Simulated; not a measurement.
# Lu_Al (0) in a 72-atom cell of AlN (P6_3mc), part 2 of 2

Wanted: the geometry of Lu_Al at charge 0 in AlN (P6_3mc), and the states that it brings. We take a cell of 72 host atoms with 1 Al taken out and 1 Lu put in.

Plane-wave PAW DFT, r2SCAN; relaxation and single points of a defect supercell.

So far: The structure; Geometry, r2SCAN.

## Step 2: Geometry, r2SCAN (continued)

Level of this step: plane-wave PAW DFT, r2SCAN; relaxation of all atoms of a defect supercell; PAW set soft_1.

The steps of the relaxation:

| step | energy less that of the first step (eV) | largest force component (eV/Å) |
| --- | --- | --- |
| 1 | 0.0000 | 8.1723 |
| 2 | -3.7322 | 2.0039 |
| 3 | -4.4796 | 0.1744 |
| 4 | -4.4937 | 0.0457 |
| 5 | -4.4937 | 0.1493 |
| 6 | -4.4938 | 0.0457 |
| 7 | -4.4937 | 0.1477 |
| 8 | -4.4945 | 0.0072 |

Relaxation steps 5, 7 were tried and not accepted.

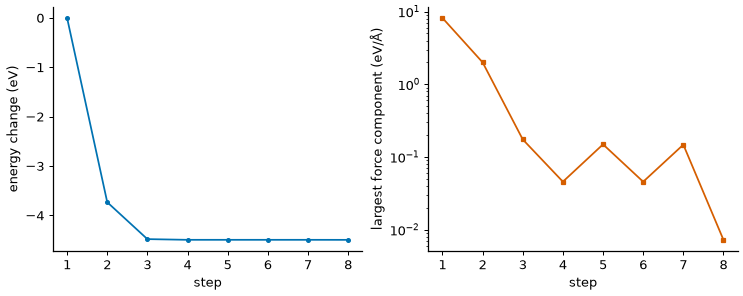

Energy and largest force along the relaxation.

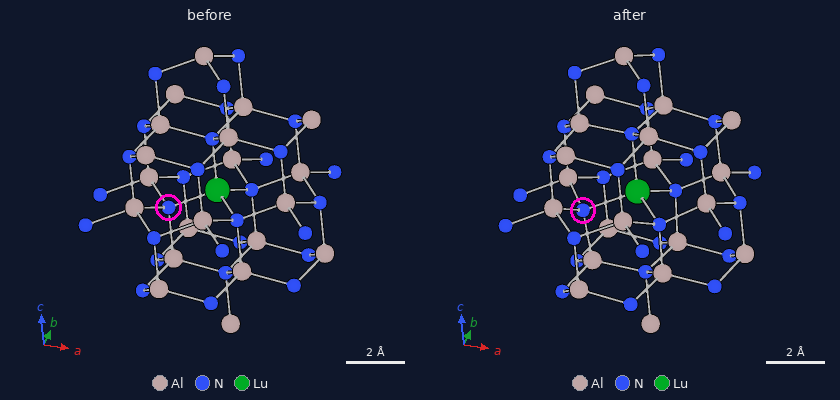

Before and after: the atoms that start within 5 Å of the centre. N11, which moves most, is ringed if it is among them.

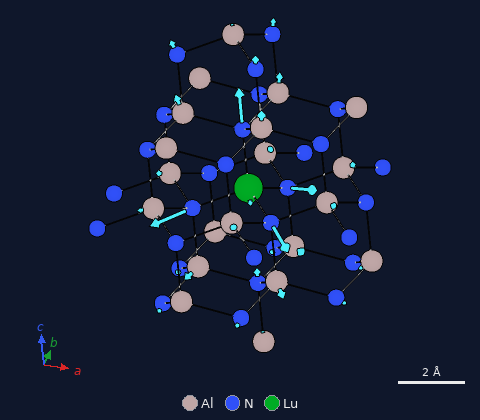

Displacements in the relaxation from the typed sites near the centre, exaggerated, the mean shift taken out; the longest in the cell stands for 0.22 Å.

The atoms that moved most (Å, from the sites as typed, ahead of the random displacement, the mean shift of all atoms taken out):

| atom | dx | dy | dz | length |
| --- | --- | --- | --- | --- |
| N11 | -0.181 | -0.100 | -0.083 | 0.223 |
| N43 | -0.004 | 0.207 | -0.082 | 0.223 |
| N35 | 0.177 | -0.102 | -0.084 | 0.221 |
| N40 | 0.003 | -0.001 | 0.203 | 0.203 |
| Al33 | 0.044 | -0.025 | -0.045 | 0.068 |
| Al37 | 0.017 | -0.010 | 0.064 | 0.067 |
| Al13 | -0.016 | -0.009 | 0.063 | 0.066 |
| Al45 | 0.000 | 0.019 | 0.063 | 0.065 |

The largest force component ends at 0.0072 eV/Å, within the tolerance of 0.02 eV/Å. The energy fell by 4.49 eV, counted from the randomly displaced start.

Neighbours of Lu34 at the end:

| atom | distance (Å) |
| --- | --- |
| N35 | 2.093 |
| N11 | 2.101 |
| N43 | 2.101 |
| N40 | 2.139 |
| N36 | 2.991 |
| Al33 | 3.102 |
| Al41 | 3.103 |
| Al9 | 3.103 |
| Al26 | 3.141 |
| Al58 | 3.141 |
| Al2 | 3.143 |
| Al66 | 3.143 |
| Al10 | 3.146 |
| Al42 | 3.147 |
| Al37 | 3.158 |
| Al13 | 3.161 |

## Step 3: Single point

The relaxed structure is kept and the sampling changed to a 2×2×2 shifted mesh. This run also reports how far each state near the gap is spread.

The sampling is now a 2×2×2 shifted mesh.

Contents of q0.point/input.yaml:

```yaml
crystal:
  checkpoint: "../q0.relax.run"
  host: checkpoint
basis:
  ecutwfc: 500
  xc_grid: 2
hamiltonian:
  xc: r2scan
  pseudopotentials: { kind: paw, paw: { folder: soft_1 } }
kpoints:
  mp_grid: { grid: [2, 2, 2], shift: [0.5, 0.5, 0.5] }
scf:
  occupations: { method: fermi_dirac, width: 0.01 }
  max_iter: 100
output:
  forces: true
  eigenvalues: true
  charged_corrections:
    epsilon: [4.49, 4.49, 4.72]
    static_epsilon: [8.15, 8.15, 9.65]
    defect_position: [0.444444, 0.555556, 0.499602]
  eigenstates: { localisation: true }
  populations: true
  band_densities: [{ bands: [v1, v1] }, { bands: [c1, c1] }]
  write_density: true
  write_potential: true
  volumetric_format: npy
  elf: true
checkpoint:
  read: "../q0.relax.run"
  write: "../q0.point.run"
  compress: false
  write_wavefunctions: false
  write_every: 100000
```

The run is started by

```
dft run input.yaml --threads 4 --pin off --max-ram 7536MiB --backend cpu --events-out ev --progress --plain --runs-dir out
```

Numbers of over 12 decimals in the logs are rounded to 6 here.

Log:

```text
[...]
crystal.checkpoint: the structure is that of <dir>, a `relax` run, at its step 8: its result, under r2scan at a charge of 0 e; 72 atoms read, 0 with a starting moment; crystal.structure_sha256 for this input is
Lu: projections on atomic orbitals take those of the free atom [Kr 4d10] 4f14 5s2 5p6 5d1 6s2, of charge +0.00 (hamiltonian.pseudopotentials.projection_atoms); the dataset's partial waves leave at most 4.6e-5 of an orbital's norm unspanned inside its sphere
[...]
Crystal: 72 atoms, lattice volume = 748.907 Å³
Basis set: ecut = 500 eV, 18913 PW (Γ), exchange–correlation on 144×144×150 points (8 copies of the dense FFT grid, shifted against one another)
Bands: 227, of which v1, the nominal top of the filled ones, is band 155 counted from 1 (154 counted from 0)
Symmetry: 1 space group operations
[...]
k-points: 4 of 8 (time reversal used)
[...]
Stability of the state it starts from, as read at its close in the unpolarized treatment: not read negative (Ritz values of 1 − χ₀K, real part plus size of imaginary part, from 0.86 to 1.0, by its mixing steps under no symmetry)
[...]
SCF iter   7: F=-47628.370697 eV  HF=-47628.370697 eV  |F-HF|=4.53e-9  |Δ(HF+E_count)|=   3.18e-8  Δρ=2.25e-6  dr2=2.57e-8  dr2_τ=2.62e-9  ethr=3.23e-11  ⟨swp⟩=10.8  Hψ=6098  notcnv=0
SCF 1 converged in 7 iterations: F = -47628.370697 eV  dr2 = 2.57e-8
[...]
SCF converged after 7 iterations
Free energy (F): -47628.370697 eV
[...]
Internal energy: -47628.370697 eV  (E = F + TS)
E sigma→0 (E₀):  -47628.370697 eV
Fermi energy:    10.043721 eV
[...]
--- Forces (eV/Å), atoms counted from 1 ---
  atom   1  Al     0.02378340    -0.01706046    -0.02560598
  atom   2  Al     0.00595757     0.01704462    -0.00280533
  [... 6 atoms left out ...]
  atom   9  Al     0.03168116    -0.02524453    -0.03193612
  [... 1 atom left out ...]
  atom  11  N      0.06512529    -0.02554452     0.02354647
  [... 21 atoms left out ...]
  atom  33  Al     0.02595066    -0.01536603    -0.01274231
  atom  34  Lu    -0.09488591     0.05871167    -0.06113185
  atom  35  N      0.07882171    -0.04293075     0.01969691
  atom  36  N     -0.04864893     0.03020286     0.03125147
  [... 3 atoms left out ...]
  atom  40  N     -0.04226139     0.02153463     0.05177686
  atom  41  Al     0.03575310    -0.01738719    -0.03192242
  [... 1 atom left out ...]
  atom  43  N      0.05564404    -0.04598258     0.02085306
  [... 1 atom left out ...]
  atom  45  Al     0.02721439    -0.02277460    -0.01372937
  [... 27 atoms left out ...]
  max |Σ_I F_I| component: 1.13e-2 eV/Å
--- Band table (eV) ---
[...]
[... further k-points left out ...]
--- Löwdin populations: 72 sites ---
  site symbol       q [e]
     0     Al      1.8614
     1     Al      1.8649
  [... 6 atoms left out ...]
     8     Al      1.8614
  [... 1 atom left out ...]
    10      N      5.9878
  [... 21 atoms left out ...]
    32     Al      1.8612
    33     Lu     24.2005
    34      N      5.9854
    35      N      6.0454
  [... 3 atoms left out ...]
    39      N      5.9920
    40     Al      1.8615
  [... 1 atom left out ...]
    42      N      5.9878
  [... 1 atom left out ...]
    44     Al      1.8705
  [... 27 atoms left out ...]
  spilling = 0.007814 (of n_electrons = 310.000000)
--- Band densities, each state counted as filled ---
  window                                       electrons  max residual (eV)  cut levels
  bands: [v1, v1]                               2.000000             1.8e-9           0
  bands: [c1, c1]                               2.000000             2.5e-4           0
```

Run time: 69 s. Hardware: 4 threads of Arm Neoverse V2, shared host; peak memory 4.2 GiB; 4.5 min of CPU time.

Under r2SCAN at a 2×2×2 shifted mesh the largest force component on this structure is 0.09 eV/Å.

From eigenstates.tsv, first k-point; energies on the run's zero. The participation number counts the atoms that a state is spread over, of 72; bands count from 0.

| spin | band | energy (eV) | occupation | participation | largest share on | share |
| --- | --- | --- | --- | --- | --- | --- |
| both | 149 | 6.865 | 2.00 | 44.1 | N20 | 0.04 |
| both | 150 | 6.924 | 2.00 | 35.0 | Lu34 | 0.06 |
| both | 151 | 6.984 | 2.00 | 25.6 | N43 | 0.12 |
| both | 152 | 7.043 | 2.00 | 30.0 | N11 | 0.10 |
| both | 153 | 7.173 | 2.00 | 17.8 | N40 | 0.13 |
| both | 154 | 7.284 | 2.00 | 8.9 | N35 | 0.25 |
| both | 155 | 12.873 | 0.00 | 20.4 | Lu34 | 0.18 |
| both | 156 | 13.077 | 0.00 | 23.3 | Lu34 | 0.16 |
| both | 157 | 13.293 | 0.00 | 42.2 | Lu34 | 0.10 |
| both | 158 | 13.318 | 0.00 | 53.9 | Lu34 | 0.07 |
| both | 159 | 13.390 | 0.00 | 63.9 | Lu34 | 0.03 |

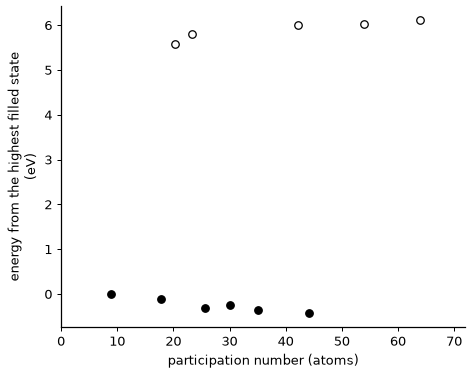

States next to the filling edge at the first k-point: energy against spread. Filled marks are occupied, open marks empty.

Under r2SCAN at the first k-point of a 2×2×2 shifted mesh, the highest filled state is spread over 9 of 72 atoms, and the lowest empty one, 5.59 eV above it, is spread over 20 of 72 atoms.

Löwdin populations of the atoms near the centre, and their excess over far atoms of the same element, which can also hold differences between inequivalent host sites (the log counts sites from 0):

| atom | distance from the centre (Å) | electrons | excess |
| --- | --- | --- | --- |
| Lu34 | 0.03 | 24.201 | - |
| N43 | 2.10 | 5.988 | -0.085 |
| N40 | 2.11 | 5.992 | -0.081 |
| N11 | 2.11 | 5.988 | -0.085 |
| N35 | 2.11 | 5.985 | -0.087 |
| N36 | 3.02 | 6.045 | -0.027 |
| Al41 | 3.12 | 1.861 | 0.000 |
| Al45 | 3.13 | 1.871 | 0.009 |

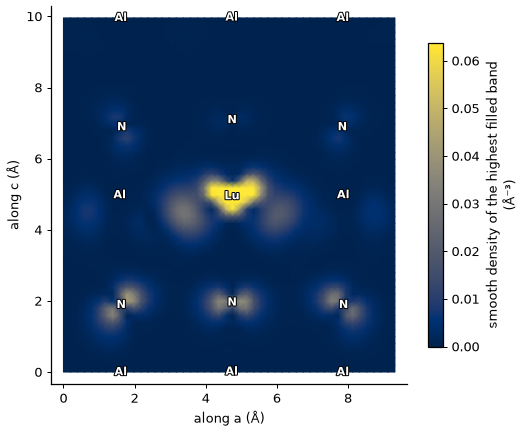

Smooth density of the highest filled band in the ac plane at fractional y = 0.556, through the centre, with atoms of Al and N and Lu within 0.45 Å of it.

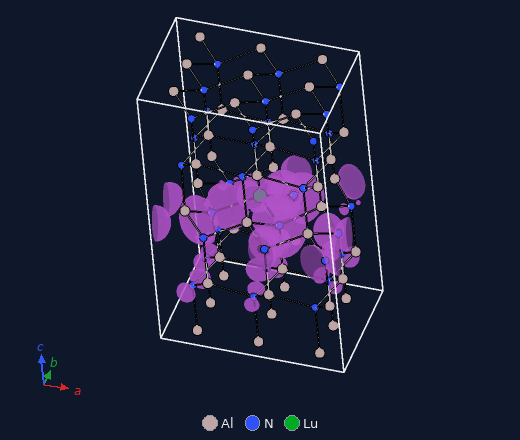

Surface of smooth density of the highest filled band = 0.013 Å⁻³, which holds about 70 % of the integral of its size.

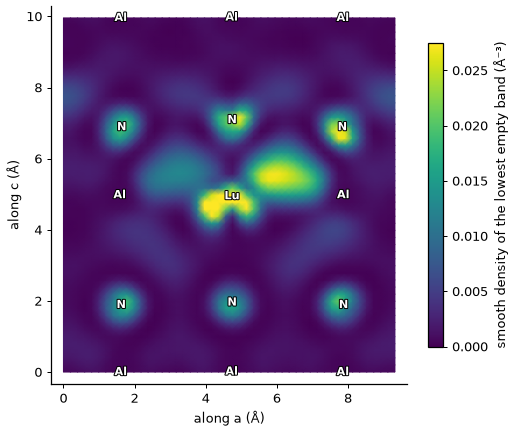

Smooth density of the lowest empty band in the ac plane at fractional y = 0.556, through the centre, with atoms of Al and N and Lu within 0.45 Å of it.

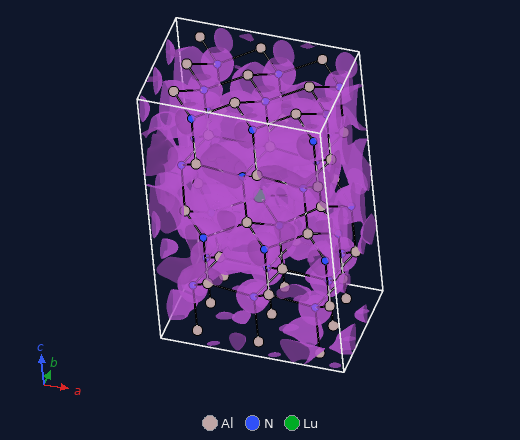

Surface of smooth density of the lowest empty band = 0.0024 Å⁻³, which holds about 70 % of the integral of its size.

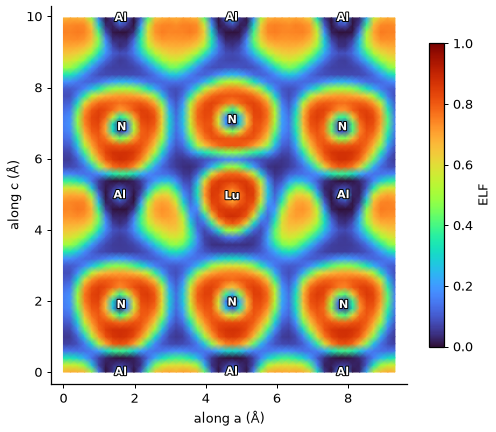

ELF in the ac plane at fractional y = 0.556, through the centre, with atoms of Al and N and Lu within 0.45 Å of it. It is the smooth field of the valence electrons, not physical close to the nuclei.

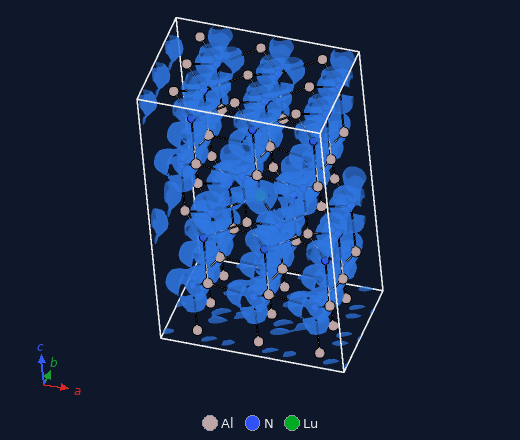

Surface of ELF = 0.82.

From the caveats of place-levels on the r2SCAN run of this state at a 2×2×2 shifted mesh, each cut to its opening words:

- charge 0: its displacements don't fall off away from the defect: farther atoms stand 0.013 Å off the host's places

## Step 4: Outcome

```yaml
charge: 0
total_moment: none, the run has no spin polarisation
energy_gained_in_the_first_finished_relaxation_of_this_state_as_set_up: 4.49 eV, from the randomly displaced start
largest_displacement_from_the_ideal_sites: 0.22 Å
neighbours_of_lu34: N 2.09, N 2.10, N 2.10, N 2.14, N 2.99, Al 3.10, Al 3.10, Al 3.10, Al 3.14, Al 3.14, Al 3.14, Al 3.14, Al 3.15, Al 3.15 Å
move_of_lu34_off_its_site: 0.04 Å
highest_filled_state_at_the_first_k_point: spread over 9 of 72 atoms
lowest_empty_state_at_the_first_k_point: 5.59 eV above it, spread over 20 of 72 atoms
```

At charge 0 the cell relaxes by 4.49 eV from its start (a figure that depends in part on that start) in its first finished relaxation; after the last one (r2SCAN) atoms stand up to 0.22 Å from the ideal sites; at the first k-point the highest filled state is spread over 9 of 72 atoms and the lowest empty one lies 5.59 eV above it. place-levels (r2SCAN) holds charge 0 at 0 μB, and puts (+1/0) at -0.07 eV (with band filling) and (0/−1) at 5.26 eV above the valence top, with a gap of 4.88 eV. The energy fell by 4.495 eV from the randomly displaced start; against the sites as typed, N11 ends farthest off, by 0.22 Å, once the mean shift is taken out. Keep in mind: r2SCAN makes the gap too small and tends to spread out bound carriers; spin–orbit coupling, which can matter with heavy atoms, is left out.

[Logs are printed without paths, hosts, clocks, repeated set-up lines and the standing remarks that a program may print on its own settings, such as how far it seeks lower states.]

[Hosts, paths, dates, database ids (printed as entryN), source tags and the programs' standing remarks are cut or masked in the printed files.]

[A defect's name tells the site on which it was built; relaxed atoms can leave that site.]

[For some hosts the program warned that the k-mesh of the response run may be too coarse for force constants and the static dielectric constant; such warnings are not shown here.]
